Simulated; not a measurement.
# Magnetic state of CuO (Tenorite) from several starts, part 2 of 3

Wanted: the moments of CuO (Tenorite) and the energy of each order that was tried.

Plane-wave spin-polarised DFT; first run at PBEsol with U = 6 eV on Cu d; each input names its own settings.

So far, largest site moment (μB): step 2 (run 1 (ferro ++)) 0.628.

### Step 3. Run 2 (antiferro +−)

Level of this step: PBEsol with U = 6 eV on Cu d; plane-wave spin-polarised DFT, collinear, default PAW files, self-consistent single point.

Opposed moments come next; the k mesh has the same density, so that energies compare.

The shells start from the occupation matrices of the lowest run so far, in the hope that the orders share one orbital state.

input.yaml reads:

```yaml
crystal:
  lattice:
    - [2.34185, -1.7113, 0.0]
    - [2.34185, 1.7113, 0.0]
    - [-0.8500274268, 0.0, 5.0578693947]
  atoms:
    - { symbol: Cu, position: [0.0, 0.5, 0.0], spin: 1.0 }
    - { symbol: Cu, position: [0.5, 0.0, 0.5], spin: -1.0 }
    - { symbol: O, position: [0.5816, 0.4184, 0.25] }
    - { symbol: O, position: [0.4184, 0.5816, 0.75] }
magnetization:
  spin_polarized: true
kpoints:
  mp_grid: { grid: [12, 12, 6] }
hamiltonian:
  xc: pbesol
  hubbard:
    occupation_matrices:
      a0_more:
        matrix:
          - [0.9968, -0.001, -0.0011, -0.0009, 0.0034]
          - [-0.001, 0.994, 0.0016, -0.0018, 0.0022]
          - [-0.0011, 0.0016, 0.9949, -0.0001, 0.0037]
          - [-0.0009, -0.0018, -0.0001, 0.9969, 0.0025]
          - [0.0034, 0.0022, 0.0037, 0.0025, 0.988]
      a0_less:
        matrix:
          - [0.9949, 0.0036, -0.005, 0.0004, 0.0048]
          - [0.0036, 0.6468, 0.2467, -0.1159, -0.0473]
          - [-0.005, 0.2467, 0.819, 0.0805, 0.04]
          - [0.0004, -0.1159, 0.0805, 0.9565, -0.0137]
          - [0.0048, -0.0473, 0.04, -0.0137, 0.9771]
      a1_more:
        matrix:
          - [0.9968, -0.001, 0.0011, -0.0009, -0.0034]
          - [-0.001, 0.994, -0.0016, -0.0018, -0.0022]
          - [0.0011, -0.0016, 0.9949, 0.0001, 0.0037]
          - [-0.0009, -0.0018, 0.0001, 0.9969, -0.0025]
          - [-0.0034, -0.0022, 0.0037, -0.0025, 0.988]
      a1_less:
        matrix:
          - [0.9949, 0.0036, 0.005, 0.0004, -0.0048]
          - [0.0036, 0.6468, -0.2467, -0.1159, 0.0473]
          - [0.005, -0.2467, 0.819, -0.0805, 0.04]
          - [0.0004, -0.1159, -0.0805, 0.9565, 0.0137]
          - [-0.0048, 0.0473, 0.04, 0.0137, 0.9771]
    sites:
      - { site: 0, l: d, u_eff: 6.0, starting_ns: [{ spin: up, occupation_matrix: a0_more }, { spin: down, occupation_matrix: a0_less }] }
      - { site: 1, l: d, u_eff: 6.0, starting_ns: [{ spin: up, occupation_matrix: a1_less }, { spin: down, occupation_matrix: a1_more }] }
scf:
  occupations: { method: fermi_dirac, width: 0.05 }
  lower_state_search: "off"
checkpoint:
  write: ground.run
  compress: false
  write_wavefunctions: false
  write_every: 100000
```

Launch:

```bash
$ dft run input.yaml --threads 4 --pin off --max-ram 8192MiB --backend cpu --events-out ev --progress --plain --runs-dir out
```

Numbers of over 12 decimals in the logs are rounded to 6 here.

The program printed:

```text
[...]
Crystal: 4 atoms, lattice volume = 40.540 Å³
Basis set: ecut = 420 eV, 787 PW (Γ)
Bands: 32, of which v1, the nominal top of the filled ones, is band 25 counted from 1 (24 counted from 0)
Symmetry: 2 space group operations
[...]
k-points: 436 of 864
[...]
Starting moments: Σ|m| = 2 μB on 2 of 4 sites
Starting magnetic order: altermagnet, d-wave, bulk spin-momentum locking; spin-degenerate plane through Γ normal to [1 -1 0] of the run's lattice
[...]
iter 1 solved again at ethr=8.17e-4 eV; its pass at ethr=3.10e-3 eV (dr2=4.08e-1 eV) is discarded
SCF iter   1: F=—  HF=-14293.637748 eV  |F-HF|=—  |Δ(HF+E_count)|=         —  Δρ=5.55e-2 (↑5.55e-2 ↓5.55e-2)  dr2=4.09e-1  dr2_m=7.37e-1  M=0.000 μB ∫|m|=1.420 μB  β_m=0.30  ethr=8.17e-4  ⟨swp⟩=1.7  Hψ=133680  notcnv=0
[...]
spin=Collinear: Resta preconditioning applied to the charge; magnetization (m = ρ↑ − ρ↓) channel mixes plain (no charge-response kernel on spin).
SCF iter   2: F=—  HF=-14293.888207 eV  |F-HF|=—  |Δ(HF+E_count)|=   2.50e-1  Δρ=3.88e-2 (↑3.88e-2 ↓3.88e-2)  dr2=2.45e-1  dr2_m=3.34e-1  M=-0.000 μB ∫|m|=1.468 μB  β_m=0.30  ethr=8.17e-4  ⟨swp⟩=2.0  Hψ=33916  notcnv=0
[...]
SCF iter   6: F=—  HF=-14294.175571 eV  |F-HF|=—  |Δ(HF+E_count)|=   1.12e-2  Δρ=8.84e-3 (↑8.84e-3 ↓8.84e-3)  dr2=4.21e-3  dr2_m=2.75e-2  M=0.000 μB ∫|m|=1.473 μB  β_m=0.30  ethr=1.20e-5  ⟨swp⟩=2.0  Hψ=44129  notcnv=0  defer=1448
[...]
spin-set hold released at iteration 6 (site moments contracting): the magnetisation degrees of freedom join the quasi-Newton model from the next iteration; the mixer history was flushed
SCF iter   7: F=—  HF=-14294.182086 eV  |F-HF|=—  |Δ(HF+E_count)|=   6.51e-3  Δρ=6.08e-3 (↑6.08e-3 ↓6.08e-3)  dr2=7.34e-4  dr2_m=1.34e-2  M=0.000 μB ∫|m|=1.478 μB  β_m=0.63  ethr=8.42e-6  ⟨swp⟩=2.2  Hψ=36776  notcnv=0  defer=1448
[...]
SCF iter  14: F=-14294.189121 eV  HF=-14294.189121 eV  |F-HF|=1.08e-8  |Δ(HF+E_count)|=   7.48e-8  Δρ=5.67e-6 (↑5.67e-6 ↓4.37e-6)  dr2=1.83e-8  dr2_m=2.91e-9  M=0.000 μB ∫|m|=1.486 μB  ethr=2.00e-10  ⟨swp⟩=2.0  Hψ=53194  notcnv=0
SCF 1 converged in 14 iterations: F = -14294.189121 eV  dr2 = 1.83e-8
[...]
SCF converged after 14 iterations
Magnetization: 0.0000 μB (25.0000 up, 25.0000 down)
Absolute magnetization: 1.4704 μB (∫|ρ↑−ρ↓|, with the PAW one-centre terms)
[...]
Per-site moments (μB) at R_I (Å): [(0.556080, 0.804694), (-0.556077, 0.804694), (-1.3079405049306042e-6, 0.804694), (-1.3079405048805314e-6, 0.804694)]
Free energy (F): -14294.189121 eV
[...]
Internal energy: -14294.189031 eV  (E = F + TS)
E sigma→0 (E₀):  -14294.189076 eV
Entropy (-TS):   -0.000091 eV (-0.023 meV/atom)
Fermi energy:    11.674187 eV
[...]
--- Specified on-site occupations, and those of the state reported ---
  electrons in the specified blocks: 18.7298 specified, 18.7764 found
  site 1 (l=d) ↑: largest change of an orbital's occupation 0.0365; electrons 4.3943 specified, 4.4326 found; spectral distance 0.0296
  site 0 (l=d) ↓: largest change of an orbital's occupation 0.0365; electrons 4.3943 specified, 4.4326 found; spectral distance 0.0296
[...]
Occupation matrices written to <dir>
```

Elapsed: 37 s, on 4 threads of Arm Neoverse N1, shared host; peak memory 1.1 GiB.

Site moment by atom:

```
atom  site moment (μB)
 Cu1             0.556
 Cu2            -0.556
  O3             0.000
  O4             0.000
```

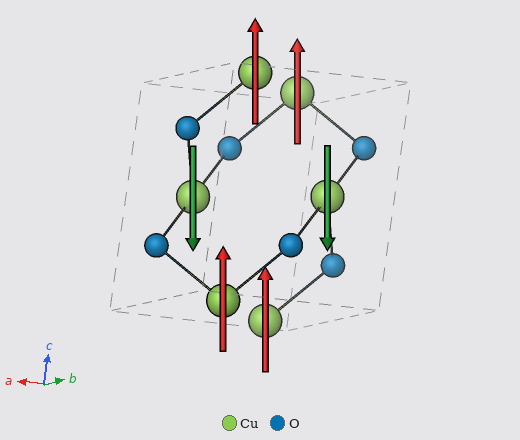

Site moment as arrows, the longest 0.556 μB. Up and down stand for the sign. Arrows give size and sign along the axis of quantisation, drawn up and down the page. The two directions have two colours. Some periodic images of atoms are drawn too.

The run ends antiferromagnetic, with moments up to 0.556 μB, 33.7 meV an atom below the first run in free energy.

### Step 4. Run 3 (antiferro q=(0,1/2,0) +−+−)

Wavevectors q are in fractions of the reciprocal vectors of the first cell as typed.

To compare like with like, the orbital state of the lowest run so far is carried over.

The cell is doubled to 8 atoms to hold this order.

input.yaml reads:

```yaml
crystal:
  lattice:
    - [2.34185, -1.7113, 0.0]
    - [4.6837, 3.4226, 0.0]
    - [-0.8500274268, 0.0, 5.0578693947]
  atoms:
    - { symbol: Cu, position: [0.0, 0.25, 0.0], spin: 1.0 }
    - { symbol: Cu, position: [0.0, 0.75, 0.0], spin: -1.0 }
    - { symbol: Cu, position: [0.5, 0.0, 0.5], spin: 1.0 }
    - { symbol: Cu, position: [0.5, 0.5, 0.5], spin: -1.0 }
    - { symbol: O, position: [0.5816, 0.2092, 0.25] }
    - { symbol: O, position: [0.5816, 0.7092, 0.25] }
    - { symbol: O, position: [0.4184, 0.2908, 0.75] }
    - { symbol: O, position: [0.4184, 0.7908, 0.75] }
magnetization:
  spin_polarized: true
kpoints:
  mp_grid: { grid: [12, 6, 6] }
hamiltonian:
  xc: pbesol
  hubbard:
    occupation_matrices:
      a0_more:
        matrix:
          - [0.9955, -0.0007, -0.0016, -0.0009, 0.0037]
          - [-0.0007, 0.9893, 0.0056, -0.0029, 0.0028]
          - [-0.0016, 0.0056, 0.99, 0.0009, 0.004]
          - [-0.0009, -0.0029, 0.0009, 0.9946, 0.0027]
          - [0.0037, 0.0028, 0.004, 0.0027, 0.9863]
      a0_less:
        matrix:
          - [0.9964, 0.0016, -0.0034, -0.0002, 0.0045]
          - [0.0016, 0.6679, 0.2391, -0.1061, -0.035]
          - [-0.0034, 0.2391, 0.8216, 0.0758, 0.0317]
          - [-0.0002, -0.1061, 0.0758, 0.9636, -0.0092]
          - [0.0045, -0.035, 0.0317, -0.0092, 0.9819]
      a1_more:
        matrix:
          - [0.9955, -0.0007, 0.0016, -0.0009, -0.0037]
          - [-0.0007, 0.9893, -0.0056, -0.0029, -0.0028]
          - [0.0016, -0.0056, 0.99, -0.0009, 0.004]
          - [-0.0009, -0.0029, -0.0009, 0.9946, -0.0027]
          - [-0.0037, -0.0028, 0.004, -0.0027, 0.9863]
      a1_less:
        matrix:
          - [0.9964, 0.0016, 0.0034, -0.0002, -0.0045]
          - [0.0016, 0.6679, -0.2391, -0.1061, 0.035]
          - [0.0034, -0.2391, 0.8216, -0.0758, 0.0317]
          - [-0.0002, -0.1061, -0.0758, 0.9636, 0.0092]
          - [-0.0045, 0.035, 0.0317, 0.0092, 0.9819]
    sites:
      - { site: 0, l: d, u_eff: 6.0, starting_ns: [{ spin: up, occupation_matrix: a0_more }, { spin: down, occupation_matrix: a0_less }] }
      - { site: 1, l: d, u_eff: 6.0, starting_ns: [{ spin: up, occupation_matrix: a0_less }, { spin: down, occupation_matrix: a0_more }] }
      - { site: 2, l: d, u_eff: 6.0, starting_ns: [{ spin: up, occupation_matrix: a1_more }, { spin: down, occupation_matrix: a1_less }] }
      - { site: 3, l: d, u_eff: 6.0, starting_ns: [{ spin: up, occupation_matrix: a1_less }, { spin: down, occupation_matrix: a1_more }] }
scf:
  occupations: { method: fermi_dirac, width: 0.05 }
  lower_state_search: "off"
checkpoint:
  write: ground.run
  compress: false
  write_wavefunctions: false
  write_every: 100000
```

The program printed:

```text
[...]
Crystal: 8 atoms, lattice volume = 81.080 Å³
Basis set: ecut = 420 eV, 1581 PW (Γ)
Bands: 63, of which v1, the nominal top of the filled ones, is band 50 counted from 1 (49 counted from 0)
Symmetry: 1 space group operations
[...]
k-points: 220 of 432 (time reversal used)
[...]
Starting moments: Σ|m| = 4 μB on 4 of 8 sites
[...]
Free energy (F): -28588.280462 eV
[...]
Internal energy: -28588.280287 eV  (E = F + TS)
E sigma→0 (E₀):  -28588.280375 eV
Entropy (-TS):   -0.000175 eV (-0.022 meV/atom)
Fermi energy:    11.634976 eV
[...]
--- Specified on-site occupations, and those of the state reported ---
  electrons in the specified blocks: 37.5484 specified, 37.5335 found
[...]
Occupation matrices written to <dir>
[key lines of the parts left out:]
SCF converged after 22 iterations
Magnetization: 0.0000 μB (50.0000 up, 50.0000 down)
```

Elapsed: 2.1 min, on 4 threads; peak memory 1.6 GiB; 8.2 min of CPU time.

Site moment by atom:

```
atom  site moment (μB)
 Cu1             0.583
 Cu2            -0.583
 Cu3             0.580
 Cu4            -0.580
  O5             0.147
  O6            -0.147
  O7             0.164
  O8            -0.164
```

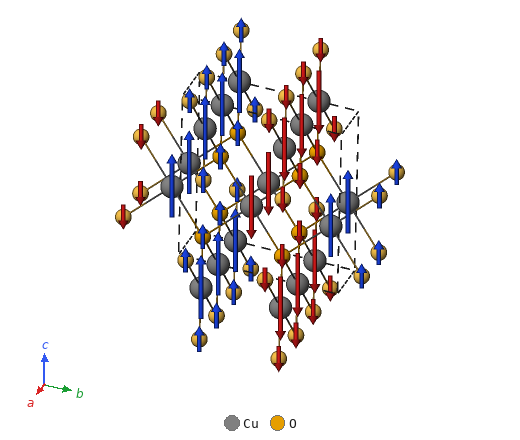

Site moment as arrows, the longest 0.583 μB. Up and down stand for the sign. Arrows give size and sign along the axis of quantisation, drawn up and down the page. Each arrow also spans its atom, so small moments look longer than they are. The two directions have two colours. 2×1×1 cells are drawn. Some periodic images of atoms are drawn too.

The run ends antiferromagnetic, with moments up to 0.583 μB, 21.5 meV an atom below the first run in free energy.

### Step 5. Order 4, typed as antiferro q=(1/2,1/2,1/2) +−+−

The density is converged from the given moments; the state reached depends on that start.

To compare like with like, the orbital state of the lowest run so far is carried over.

This order needs a doubled cell of 8 atoms.

This run holds the same structure in another cell (a 2.900 → 5.801 Å, b 5.801 → 4.684 Å, c 5.129 → 5.544 Å, α 97.7 → 74.4°, β 97.7 → 66.5°, γ 72.3 → 36.2°).

input.yaml, as its differences from that of step 4:

```diff
@@ -2,14 +2,14 @@
   lattice:
-    - [2.34185, -1.7113, 0.0]
-    - [4.6837, 3.4226, 0.0]
-    - [-0.8500274268, 0.0, 5.0578693947]
+    - [4.6837, -3.4226, 0.0]
+    - [4.6837, 0.0, 0.0]
+    - [1.4918225732, -1.7113, 5.0578693947]
   atoms:
-    - { symbol: Cu, position: [0.0, 0.25, 0.0], spin: 1.0 }
-    - { symbol: Cu, position: [0.0, 0.75, 0.0], spin: -1.0 }
-    - { symbol: Cu, position: [0.5, 0.0, 0.5], spin: 1.0 }
-    - { symbol: Cu, position: [0.5, 0.5, 0.5], spin: -1.0 }
-    - { symbol: O, position: [0.5816, 0.2092, 0.25] }
-    - { symbol: O, position: [0.5816, 0.7092, 0.25] }
-    - { symbol: O, position: [0.4184, 0.2908, 0.75] }
-    - { symbol: O, position: [0.4184, 0.7908, 0.75] }
+    - { symbol: Cu, position: [0.75, 0.5, 0.0], spin: 1.0 }
+    - { symbol: Cu, position: [0.25, 0.5, 0.0], spin: -1.0 }
+    - { symbol: Cu, position: [0.0, 0.0, 0.5], spin: 1.0 }
+    - { symbol: Cu, position: [0.5, 0.0, 0.5], spin: -1.0 }
+    - { symbol: O, position: [0.9566, 0.4184, 0.25] }
+    - { symbol: O, position: [0.4566, 0.4184, 0.25] }
+    - { symbol: O, position: [0.5434, 0.5816, 0.75] }
+    - { symbol: O, position: [0.0434, 0.5816, 0.75] }
 magnetization:
@@ -17,3 +17,3 @@
 kpoints:
-  mp_grid: { grid: [12, 6, 6] }
+  mp_grid: { grid: [11, 11, 11] }
 hamiltonian:
```

The program printed:

```text
[...]
Crystal: 8 atoms, lattice volume = 81.080 Å³
Basis set: ecut = 420 eV, 1589 PW (Γ)
Bands: 63, of which v1, the nominal top of the filled ones, is band 50 counted from 1 (49 counted from 0)
Symmetry: 2 space group operations
[...]
k-points: 366 of 1331 (time reversal used)
[...]
Starting moments: Σ|m| = 4 μB on 4 of 8 sites
[...]
Free energy (F): -28588.310767 eV
[...]
Internal energy: -28588.310676 eV  (E = F + TS)
E sigma→0 (E₀):  -28588.310721 eV
Entropy (-TS):   -0.000091 eV (-0.011 meV/atom)
Fermi energy:    11.669470 eV
[...]
--- Specified on-site occupations, and those of the state reported ---
  electrons in the specified blocks: 37.5484 specified, 37.5480 found
[...]
Occupation matrices written to <dir>
[key lines of the parts left out:]
SCF converged after 20 iterations
Magnetization: 0.0000 μB (50.0000 up, 50.0000 down)
```

It took 3.1 min on 4 threads; peak memory 2.4 GiB.

The run ends antiferromagnetic, with moments up to 0.575 μB, 25.3 meV an atom below the first run in free energy.

### Step 6. Start 5: antiferro q=(1/2,1/2,0) +−+−

A self-consistent run from these starting moments shows which magnetic state they lead to.

To compare like with like, the orbital state of the lowest run so far is carried over.

This order needs a doubled cell of 8 atoms.

This run holds the same structure in another cell (c 5.544 → 5.129 Å, α 74.4 → 99.5°, β 66.5 → 97.7°).

input.yaml, as its differences from that of step 5:

```diff
@@ -4,3 +4,3 @@
     - [4.6837, 0.0, 0.0]
-    - [1.4918225732, -1.7113, 5.0578693947]
+    - [-0.8500274268, 0.0, 5.0578693947]
   atoms:
@@ -8,8 +8,8 @@
     - { symbol: Cu, position: [0.25, 0.5, 0.0], spin: -1.0 }
-    - { symbol: Cu, position: [0.0, 0.0, 0.5], spin: 1.0 }
-    - { symbol: Cu, position: [0.5, 0.0, 0.5], spin: -1.0 }
-    - { symbol: O, position: [0.9566, 0.4184, 0.25] }
-    - { symbol: O, position: [0.4566, 0.4184, 0.25] }
-    - { symbol: O, position: [0.5434, 0.5816, 0.75] }
-    - { symbol: O, position: [0.0434, 0.5816, 0.75] }
+    - { symbol: Cu, position: [0.25, 0.0, 0.5], spin: 1.0 }
+    - { symbol: Cu, position: [0.75, 0.0, 0.5], spin: -1.0 }
+    - { symbol: O, position: [0.0816, 0.4184, 0.25] }
+    - { symbol: O, position: [0.5816, 0.4184, 0.25] }
+    - { symbol: O, position: [0.9184, 0.5816, 0.75] }
+    - { symbol: O, position: [0.4184, 0.5816, 0.75] }
 magnetization:
@@ -17,3 +17,3 @@
 kpoints:
-  mp_grid: { grid: [11, 11, 11] }
+  mp_grid: { grid: [6, 12, 6] }
 hamiltonian:
```

The program printed:

```text
[...]
Crystal: 8 atoms, lattice volume = 81.080 Å³
Basis set: ecut = 420 eV, 1593 PW (Γ)
Bands: 63, of which v1, the nominal top of the filled ones, is band 50 counted from 1 (49 counted from 0)
Symmetry: 4 space group operations
[...]
k-points: 134 of 432
[...]
Starting moments: Σ|m| = 4 μB on 4 of 8 sites
[...]
Free energy (F): -28588.414777 eV
[...]
Internal energy: -28588.414726 eV  (E = F + TS)
E sigma→0 (E₀):  -28588.414752 eV
Entropy (-TS):   -0.000051 eV (-0.006 meV/atom)
Fermi energy:    11.735915 eV
[...]
--- Specified on-site occupations, and those of the state reported ---
  electrons in the specified blocks: 37.5484 specified, 37.5641 found
[...]
Occupation matrices written to <dir>
[key lines of the parts left out:]
SCF converged after 18 iterations
Magnetization: 0.0000 μB (50.0000 up, 50.0000 down)
```

Elapsed: 36 s, on 4 threads; peak memory 1.2 GiB.

The run ends antiferromagnetic, with moments up to 0.562 μB, 38.3 meV an atom below the first run in free energy.

### Step 7. Run 6 (antiferro q=(0,0,1/2) +−+−)

The shells start from the occupation matrices of the lowest run so far, in the hope that the orders share one orbital state.

The cell is doubled to 8 atoms to hold this order.

This run holds the same structure in another cell (a 5.801 → 2.900 Å, b 4.684 → 2.900 Å, c 5.129 → 10.258 Å, α 99.5 → 97.7°, γ 36.2 → 72.3°).

input.yaml reads:

```yaml
crystal:
  lattice:
    - [2.34185, -1.7113, 0.0]
    - [2.34185, 1.7113, 0.0]
    - [-1.7000548536, 0.0, 10.1157387894]
  atoms:
    - { symbol: Cu, position: [0.0, 0.5, 0.0], spin: 1.0 }
    - { symbol: Cu, position: [0.0, 0.5, 0.5], spin: -1.0 }
    - { symbol: Cu, position: [0.5, 0.0, 0.25], spin: 1.0 }
    - { symbol: Cu, position: [0.5, 0.0, 0.75], spin: -1.0 }
    - { symbol: O, position: [0.5816, 0.4184, 0.125] }
    - { symbol: O, position: [0.5816, 0.4184, 0.625] }
    - { symbol: O, position: [0.4184, 0.5816, 0.375] }
    - { symbol: O, position: [0.4184, 0.5816, 0.875] }
magnetization:
  spin_polarized: true
kpoints:
  mp_grid: { grid: [12, 12, 3] }
hamiltonian:
  xc: pbesol
  hubbard:
    occupation_matrices:
      a0_more:
        matrix:
          - [0.9962, -0.0008, -0.0015, -0.0018, 0.0038]
          - [-0.0008, 0.9897, 0.0062, -0.0026, 0.0031]
          - [-0.0015, 0.0062, 0.9896, 0.001, 0.004]
          - [-0.0018, -0.0026, 0.001, 0.9955, 0.0028]
          - [0.0038, 0.0031, 0.004, 0.0028, 0.9866]
      a0_less:
        matrix:
          - [0.9957, 0.0031, -0.0046, 0.0012, 0.0049]
          - [0.0031, 0.6729, 0.2371, -0.1075, -0.0333]
          - [-0.0046, 0.2371, 0.8216, 0.0774, 0.0305]
          - [0.0012, -0.1075, 0.0774, 0.9609, -0.0093]
          - [0.0049, -0.0333, 0.0305, -0.0093, 0.9817]
      a1_more:
        matrix:
          - [0.9962, -0.0008, 0.0015, -0.0018, -0.0038]
          - [-0.0008, 0.9897, -0.0062, -0.0026, -0.0031]
          - [0.0015, -0.0062, 0.9896, -0.001, 0.004]
          - [-0.0018, -0.0026, -0.001, 0.9955, -0.0028]
          - [-0.0038, -0.0031, 0.004, -0.0028, 0.9866]
      a1_less:
        matrix:
          - [0.9957, 0.0031, 0.0046, 0.0012, -0.0049]
          - [0.0031, 0.6729, -0.2371, -0.1075, 0.0333]
          - [0.0046, -0.2371, 0.8216, -0.0774, 0.0305]
          - [0.0012, -0.1075, -0.0774, 0.9609, 0.0093]
          - [-0.0049, 0.0333, 0.0305, 0.0093, 0.9817]
    sites:
      - { site: 0, l: d, u_eff: 6.0, starting_ns: [{ spin: up, occupation_matrix: a0_more }, { spin: down, occupation_matrix: a0_less }] }
      - { site: 1, l: d, u_eff: 6.0, starting_ns: [{ spin: up, occupation_matrix: a0_less }, { spin: down, occupation_matrix: a0_more }] }
      - { site: 2, l: d, u_eff: 6.0, starting_ns: [{ spin: up, occupation_matrix: a1_more }, { spin: down, occupation_matrix: a1_less }] }
      - { site: 3, l: d, u_eff: 6.0, starting_ns: [{ spin: up, occupation_matrix: a1_less }, { spin: down, occupation_matrix: a1_more }] }
scf:
  occupations: { method: fermi_dirac, width: 0.05 }
  lower_state_search: "off"
checkpoint:
  write: ground.run
  compress: false
  write_wavefunctions: false
  write_every: 100000
```

The program printed:

```text
[...]
Crystal: 8 atoms, lattice volume = 81.080 Å³
Basis set: ecut = 420 eV, 1569 PW (Γ)
Bands: 63, of which v1, the nominal top of the filled ones, is band 50 counted from 1 (49 counted from 0)
Symmetry: 2 space group operations
[...]
k-points: 121 of 432 (time reversal used)
[...]
Starting moments: Σ|m| = 4 μB on 4 of 8 sites
[...]
Free energy (F): -28588.298589 eV
[...]
Internal energy: -28588.298474 eV  (E = F + TS)
E sigma→0 (E₀):  -28588.298532 eV
Entropy (-TS):   -0.000114 eV (-0.014 meV/atom)
Fermi energy:    11.670830 eV
[...]
--- Specified on-site occupations, and those of the state reported ---
  electrons in the specified blocks: 37.5616 specified, 37.5316 found
[...]
Occupation matrices written to <dir>
[key lines of the parts left out:]
SCF converged after 19 iterations
Magnetization: 0.0000 μB (50.0000 up, 50.0000 down)
```

The job ended after 58 s (4 threads; peak memory 1 GiB; 3.8 min of CPU time).

The run ends antiferromagnetic, with moments up to 0.582 μB, 23.7 meV an atom below the first run in free energy.

[end of part 2 of 3]

[Logs and program files are shortened in this print: banners, set-up blocks, solver, clock and traceback lines can be left out without a mark of their own.]

[Logs are printed without paths, hosts, clocks, repeated set-up lines and the standing remarks that a program may print on its own settings, such as how far it seeks lower states.]

[Hosts, paths, dates, database ids (printed as entryN), source tags and the programs' standing remarks are cut or masked in the printed files.]

[Where a cell is said to come from a database of computed structures, the database is the Materials Project.]
